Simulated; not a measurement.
# EuAl2S4 (Cccm): the host for defect calculations, part 4 of 4

Aim: the runs on the perfect crystal EuAl2S4 (Cccm) that a defect calculation needs first.

Plane-wave PAW DFPT, PBEsol+U; dielectric tensors, Born charges and zone-centre modes of the host; PAW set soft_1 (the session's first sound run).

So far: The starting structure; Dielectric tensors of the host; Defect free supercell relaxed in its symmetry; Defect free supercell relaxed from displaced atoms.

**5. Host on a dense mesh**

This step: plane-wave PAW DFT, PBEsol+U; single point of the defect-free host, a test of the k-point sampling; PAW set soft_1.

System of this step: EuAl2S4 (Cccm). The structure is orthorhombic, space group Cccm (No. 66). Conventional cell: a = 5.922 Å, b = 10.271 Å, c = 10.319 Å, α = 90.00°, β = 90.00°, γ = 90.00°. Nearest to Eu lie 8 S at 3.05 to 3.09 Å. Al has 4 S at 2.25 to 2.29 Å nearest. Nearest to S lie 2 Al at 2.25 to 2.29 Å and 2 Eu at 3.05 Å. S has 2 Al at 2.27 Å and 2 Eu at 3.09 Å nearest. Farther neighbours and most contacts between anions are not listed.

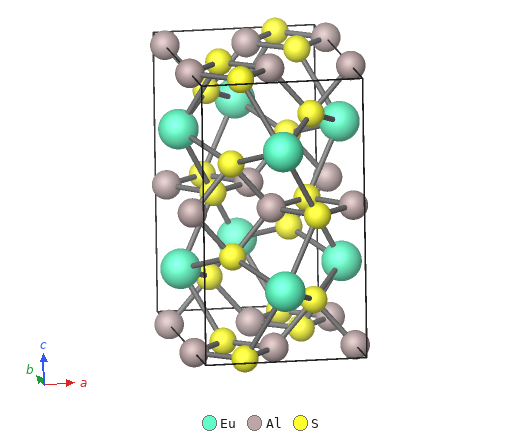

The cell of this step (europium green, aluminium light grey, sulfur yellow). Some periodic images of atoms are drawn too.

The input, dense/input.yaml:

```yaml
crystal:
  lattice:
    - [2.9607756289, -5.1353860708, 0.0]
    - [2.9607756289, 5.1353860708, 0.0]
    - [0.0, 0.0, 10.3194351751]
  atoms:
    - { symbol: Eu, position: [0.5, 0.5, 0.25], spin: 7.0 }
    - { symbol: Eu, position: [0.5, 0.5, 0.75], spin: -7.0 }
    - { symbol: Al, position: [0.7630188868, 0.2394784693, -2.0e-10] }
    - { symbol: Al, position: [0.2369811132, 0.7605215307, -2.0e-10] }
    - { symbol: Al, position: [0.7605215307, 0.2369811132, 0.5000000002] }
    - { symbol: Al, position: [0.2394784693, 0.7630188868, 0.5000000002] }
    - { symbol: S, position: [0.3514562387, 0.183771282, 9.0e-10] }
    - { symbol: S, position: [0.6485437613, 0.816228718, 9.0e-10] }
    - { symbol: S, position: [0.816228718, 0.6485437613, 0.4999999991] }
    - { symbol: S, position: [0.183771282, 0.3514562387, 0.4999999991] }
    - { symbol: S, position: [0.5, 0.0, 0.333378867] }
    - { symbol: S, position: [0.0, 0.5, 0.166621133] }
    - { symbol: S, position: [0.5, 0.0, 0.666621132] }
    - { symbol: S, position: [0.0, 0.5, 0.833378868] }
magnetization:
  spin_polarized: true
  initial_magnetization: 0
  spin_locking: { lock_magnetization: hard }
basis:
  ecutwfc: 420
  xc_grid: 2
hamiltonian:
  xc: pbesol
  hubbard:
    sites: [{ species: Eu, l: f, u_eff: 6.0 }]
    projectors: ortho-atomic
  pseudopotentials: { kind: paw, paw: { folder: soft_1 }, xc_functional: pbe }
kpoints:
  mp_grid: { grid: [6, 6, 3] }
scf:
  occupations: { method: fermi_dirac, width: 0.01 }
  max_iter: 100
  lower_state_search: "off"
checkpoint:
  write: "../dense.run"
  compress: false
  write_wavefunctions: false
  write_every: 100000
```

Command:

```
$ dft run input.yaml --threads 4 --pin off --max-ram 9420MiB --backend cpu --events-out ev --progress --plain --runs-dir out
```

Numbers of over 12 decimals in the logs are rounded to 6 here.

Output:

```text
[...]
Crystal: 14 atoms, lattice volume = 313.808 Å³
Basis set: ecut = 420 eV, 6143 PW (Γ), exchange–correlation on 80×80×144 points (8 copies of the dense FFT grid, shifted against one another)
Bands: 61, of which v1, the nominal top of the filled ones, is band 47 counted from 1 (46 counted from 0)
Symmetry: 4 space group operations
[...]
k-points: 26 of 108 (time reversal used)
[...]
Starting moments: Σ|m| = 14 μB on 2 of 14 sites
[...]
SCF iter   1: F=—  HF=-26524.298870 eV  |F-HF|=—  |Δ(HF+E_count)|=         —  Δρ=1.29e-1 (↑1.29e-1 ↓1.29e-1)  dr2=8.69e0  dr2_m=4.61e1  M=0.000 μB ∫|m|=14.555 μB  β_m=0.30  ethr=3.10e-3  ⟨swp⟩=11.3  Hψ=18362  notcnv=0  defer=58
[...]
SCF iter  11: F=-26526.864355 eV  HF=-26526.864355 eV  |F-HF|=8.15e-8  |Δ(HF+E_count)|=   8.93e-7  Δρ=1.54e-6 (↑1.40e-6 ↓1.54e-6)  dr2=2.97e-8  dr2_m=7.74e-10  M=0.000 μB ∫|m|=14.242 μB  ethr=1.06e-10  ⟨swp⟩=20.7  Hψ=23570  notcnv=0
SCF 1 converged in 11 iterations: F = -26526.864355 eV  dr2 = 2.97e-8
[...]
SCF converged after 11 iterations
[...]
Magnetization: 0.0000 μB (47.0000 up, 47.0000 down)
Absolute magnetization: 14.2420 μB (∫|ρ↑−ρ↓|, with the PAW one-centre terms)
[...]
Per-site moments (μB) at R_I (Å): [(6.895399, 1.257335), (-6.895402, 1.257335), (7.480477742322762e-9, 0.926896), [... 11 left out ...]
Free energy (F): -26526.864355 eV
[...]
Internal energy: -26526.864355 eV  (E = F + TS)
E sigma→0 (E₀):  -26526.864355 eV
Fermi energy:    7.202212 (↑ 7.202224, ↓ 7.202199) eV
[...]
Occupation matrices written to <dir>
```

Elapsed: 36 s, on 4 threads of Arm Neoverse V1, shared host; peak memory 1.3 GiB.

Numbers from this step:

```yaml
integral_of_the_absolute_spin_density: 14.24 μB
spin_contamination: 7.017
```

Site moment by atom:

| atom | site moment (μB) |
| --- | --- |
| Eu1 | 6.90 |
| Eu2 | -6.90 |
| Al3 | 0.00 |
| Al4 | 0.00 |
| Al5 | 0.00 |
| Al6 | 0.00 |
| S7 | 0.00 |
| S8 | 0.00 |
| S9 | 0.00 |
| S10 | 0.00 |
| S11 | -0.01 |
| S12 | -0.01 |
| S13 | 0.01 |
| S14 | 0.01 |

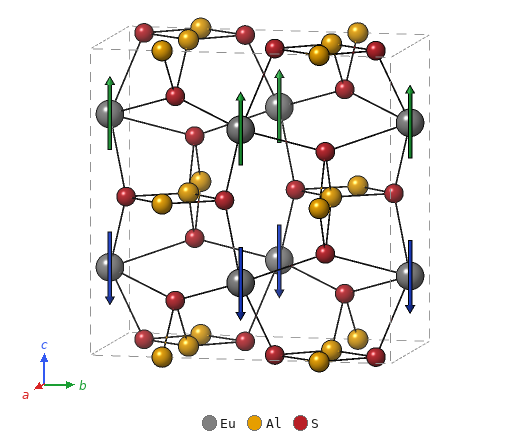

Site moment as arrows, the longest 6.90 μB. Up and down stand for the sign. Arrows give size and sign along the axis of quantisation, drawn up and down the page. The two directions have two colours. Some periodic images of atoms are drawn too.

**6. Defect free supercell at the zone centre**

System of this step: EuAl2S4 (Cccm). The cell holds 56 atoms: 8 Eu, 16 Al and 32 S. Cell: a = 14.560 Å, b = 11.898 Å, c = 11.856 Å, α = 75.6°, β = 52.3°, γ = 52.1°.

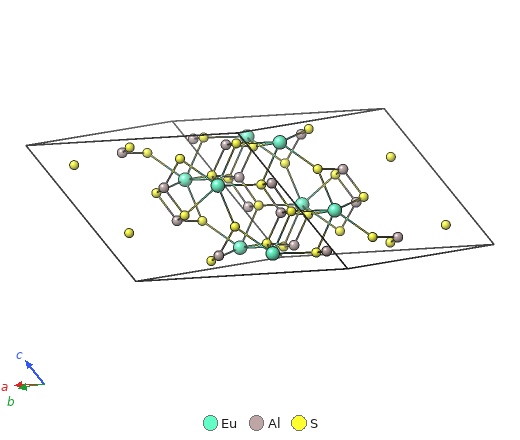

The cell of this step (europium green, aluminium light grey, sulfur yellow). Bonds to atoms that aren't drawn are left out.

The input, pristine.sampling_gamma/input.yaml:

```yaml
crystal:
  lattice:
    - [0.0, 10.2707721416, 10.3194351751]
    - [5.9215512578, 0.0, 10.3194351751]
    - [5.9215512578, 10.2707721416, 0.0]
  atoms:
    - { symbol: Eu, position: [0.375, 0.875, 0.125], spin: 7.0 }
    - { symbol: Eu, position: [0.375, 0.875, 0.625], spin: 7.0 }
    - { symbol: Eu, position: [0.875, 0.375, 0.125], spin: 7.0 }
    - { symbol: Eu, position: [0.875, 0.375, 0.625], spin: 7.0 }
    - { symbol: Eu, position: [0.125, 0.625, 0.375], spin: -7.0 }
    - { symbol: Eu, position: [0.125, 0.625, 0.875], spin: -7.0 }
    - { symbol: Eu, position: [0.625, 0.125, 0.375], spin: -7.0 }
    - { symbol: Eu, position: [0.625, 0.125, 0.875], spin: -7.0 }
    - { symbol: Al, position: [0.1184905565, 0.8815094433, 0.1197392347] }
    - { symbol: Al, position: [0.1184905565, 0.8815094433, 0.6197392347] }
    - { symbol: Al, position: [0.6184905565, 0.3815094433, 0.1197392347] }
    - { symbol: Al, position: [0.6184905565, 0.3815094433, 0.6197392347] }
    - { symbol: Al, position: [0.3815094433, 0.6184905565, 0.3802607655] }
    - { symbol: Al, position: [0.3815094433, 0.6184905565, 0.8802607655] }
    - { symbol: Al, position: [0.8815094433, 0.1184905565, 0.3802607655] }
    - { symbol: Al, position: [0.8815094433, 0.1184905565, 0.8802607655] }
    - { symbol: Al, position: [0.3697392347, 0.1302607655, 0.3684905565] }
    - { symbol: Al, position: [0.3697392347, 0.1302607655, 0.8684905565] }
    - { symbol: Al, position: [0.8697392347, 0.6302607655, 0.3684905565] }
    - { symbol: Al, position: [0.8697392347, 0.6302607655, 0.8684905565] }
    - { symbol: Al, position: [0.1302607655, 0.3697392347, 0.1315094433] }
    - { symbol: Al, position: [0.1302607655, 0.3697392347, 0.6315094433] }
    - { symbol: Al, position: [0.6302607655, 0.8697392347, 0.1315094433] }
    - { symbol: Al, position: [0.6302607655, 0.8697392347, 0.6315094433] }
    - { symbol: S, position: [0.3242718811, 0.6757281198, 0.0918856406] }
    - { symbol: S, position: [0.3242718811, 0.6757281198, 0.5918856406] }
    - { symbol: S, position: [0.8242718811, 0.1757281198, 0.0918856406] }
    - { symbol: S, position: [0.8242718811, 0.1757281198, 0.5918856406] }
    - { symbol: S, position: [0.1757281198, 0.8242718811, 0.4081143586] }
    - { symbol: S, position: [0.1757281198, 0.8242718811, 0.9081143586] }
    - { symbol: S, position: [0.6757281198, 0.3242718811, 0.4081143586] }
    - { symbol: S, position: [0.6757281198, 0.3242718811, 0.9081143586] }
    - { symbol: S, position: [0.3418856406, 0.1581143586, 0.0742718811] }
    - { symbol: S, position: [0.3418856406, 0.1581143586, 0.5742718811] }
    - { symbol: S, position: [0.8418856406, 0.6581143586, 0.0742718811] }
    - { symbol: S, position: [0.8418856406, 0.6581143586, 0.5742718811] }
    - { symbol: S, position: [0.1581143586, 0.3418856406, 0.4257281198] }
    - { symbol: S, position: [0.1581143586, 0.3418856406, 0.9257281198] }
    - { symbol: S, position: [0.6581143586, 0.8418856406, 0.4257281198] }
    - { symbol: S, position: [0.6581143586, 0.8418856406, 0.9257281198] }
    - { symbol: S, position: [0.4166894335, 0.9166894335, 0.3333105665] }
    - { symbol: S, position: [0.4166894335, 0.9166894335, 0.8333105665] }
    - { symbol: S, position: [0.9166894335, 0.4166894335, 0.3333105665] }
    - { symbol: S, position: [0.9166894335, 0.4166894335, 0.8333105665] }
    - { symbol: S, position: [0.0833105665, 0.0833105665, 0.1666894335] }
    - { symbol: S, position: [0.0833105665, 0.0833105665, 0.6666894335] }
    - { symbol: S, position: [0.5833105665, 0.5833105665, 0.1666894335] }
    - { symbol: S, position: [0.5833105665, 0.5833105665, 0.6666894335] }
    - { symbol: S, position: [0.083310566, 0.583310566, 0.166689434] }
    - { symbol: S, position: [0.083310566, 0.583310566, 0.666689434] }
    - { symbol: S, position: [0.583310566, 0.083310566, 0.166689434] }
    - { symbol: S, position: [0.583310566, 0.083310566, 0.666689434] }
    - { symbol: S, position: [0.416689434, 0.416689434, 0.333310566] }
    - { symbol: S, position: [0.416689434, 0.416689434, 0.833310566] }
    - { symbol: S, position: [0.916689434, 0.916689434, 0.333310566] }
    - { symbol: S, position: [0.916689434, 0.916689434, 0.833310566] }
magnetization:
  spin_polarized: true
  initial_magnetization: 0
  spin_locking: { lock_magnetization: hard }
basis:
  ecutwfc: 420
  xc_grid: 2
hamiltonian:
  xc: pbesol
  hubbard:
    sites: [{ species: Eu, l: f, u_eff: 6.0 }]
    projectors: ortho-atomic
  pseudopotentials: { kind: paw, paw: { folder: soft_1 }, xc_functional: pbe }
kpoints:
  mp_grid: { grid: [1, 1, 1] }
scf:
  occupations: { method: fermi_dirac, width: 0.01 }
  max_iter: 100
  lower_state_search: "off"
checkpoint:
  write: "../pristine.sampling_gamma.run"
  compress: false
  write_wavefunctions: false
  write_every: 100000
```

Output:

```text
[...]
Crystal: 56 atoms, lattice volume = 1255.233 Å³
Basis set: ecut = 420 eV, 24579 PW (Γ), exchange–correlation on 200×160×160 points (8 copies of the dense FFT grid, shifted against one another)
Bands: 244, of which v1, the nominal top of the filled ones, is band 188 counted from 1 (187 counted from 0)
Symmetry: 16 space group operations
[...]
k-points: 1
[...]
Starting moments: Σ|m| = 56 μB on 8 of 56 sites
[...]
SCF iter   1: F=—  HF=-106096.985755 eV  |F-HF|=—  |Δ(HF+E_count)|=         —  Δρ=1.29e-1 (↑1.29e-1 ↓1.29e-1)  dr2=3.50e1  dr2_m=1.84e2  M=0.000 μB ∫|m|=58.229 μB  β_m=0.30  ethr=3.10e-3  ⟨swp⟩=11.0  Hψ=2644  notcnv=0  defer=64
[...]
SCF iter  12: F=-106107.164925 eV  HF=-106107.164924 eV  |F-HF|=6.90e-9  |Δ(HF+E_count)|=   9.31e-8  Δρ=2.91e-7 (↑2.45e-7 ↓2.91e-7)  dr2=4.78e-9  dr2_m=6.34e-11  M=0.000 μB ∫|m|=56.980 μB  ethr=2.66e-11  ⟨swp⟩=24.5  Hψ=4729  notcnv=0
SCF 1 converged in 12 iterations: F = -106107.164925 eV  dr2 = 4.78e-9
[...]
SCF converged after 12 iterations
[...]
Magnetization: 0.0000 μB (188.0000 up, 188.0000 down)
Absolute magnetization: 56.9796 μB (∫|ρ↑−ρ↓|, with the PAW one-centre terms)
[...]
Per-site moments (μB) at R_I (Å): [(6.895754, 1.257335), (6.895754, 1.257335), (6.895754, 1.257335), [... 53 left out ...]
Free energy (F): -106107.164925 eV
[...]
Internal energy: -106107.164925 eV  (E = F + TS)
E sigma→0 (E₀):  -106107.164925 eV
Fermi energy:    7.191205 (↑ 7.191200, ↓ 7.191210) eV
[...]
Occupation matrices written to <dir>
```

The job ended after 26 s (4 threads; peak memory 2.2 GiB).

This step gave:

```yaml
integral_of_the_absolute_spin_density: 56.98 μB
spin_contamination: 28.07
```

**7. Outcome**

- electronic dielectric constant: principal values (5.05, 5.06, 5.42)
- static dielectric constant: principal values (8.33, 8.87, 9.58)
- supercell relaxed in its symmetry less the displaced and relaxed one: 0.000 eV
- energy an atom at the zone centre alone less that on the dense mesh: 0.005 eV

Step 2: The principal values of the static dielectric tensor are 8.33, 8.87 and 9.58. Step 4: The energy fell by 0.998 eV from the randomly displaced start; the atoms end within 0.005 Å of the sites as typed, once the mean shift is taken out. The displaced cell ends within 0.01 eV of the symmetric one relaxed in its symmetry, so no lower structure shows in this supercell. The k-mesh can miss the band edges, so this gap is an upper bound at this level. All at zero temperature.

[Logs are printed without paths, hosts, clocks, repeated set-up lines and the standing remarks that a program may print on its own settings, such as how far it seeks lower states.]

[Hosts, paths, dates, database ids (printed as entryN), source tags and the programs' standing remarks are cut or masked in the printed files.]

[Runs of the host that timed out are not shown.]

[For some hosts the program warned that the k-mesh of the response run may be too coarse for force constants and the static dielectric constant; such warnings are not always shown.]
